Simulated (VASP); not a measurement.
# Where the states of CdS lie

Hawleyite (CdS) in the cubic space group F4̄3m, with a = 5.880 Å. A rev-vdW-DF2 calculation by VASP (10 × 10 × 10 k-points). The cell was relaxed with rev-vdW-DF2. Zero is the top of the valence band.

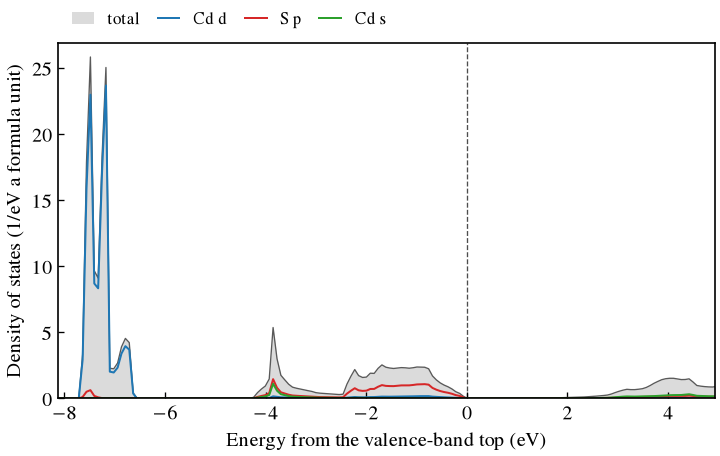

A gap of 0.94 eV parts the filled from the empty states on this mesh. The filled states reach without a break from zero down to about −4.2 eV and hold 6 electrons a formula unit; taken together they are mainly S p (about 35 %). The next group, from −7.6 to −6.6 eV, holds 10 electrons: almost all Cd d. rev-vdW-DF2 puts such filled d levels too high, by one to three eV. The run's other 2 electrons a formula unit lie deeper. Gaps from rev-vdW-DF2 tend to fall short of measured ones. Just above the gap the states are so sparse that the curve seems empty up to about 2.6 eV. Shares are parts of the total, and like the curves by orbital they count only what lies inside spheres round the atoms. CdS usually takes another structure.

Run time: 22 s on 2 MPI ranks of AMD EPYC 9R45 (Zen 5), shared host (VASP, SCF and DOS, rev-vdW-DF2, CdS, 2 atoms, k-mesh 10×10×10, cutoff 400 eV).
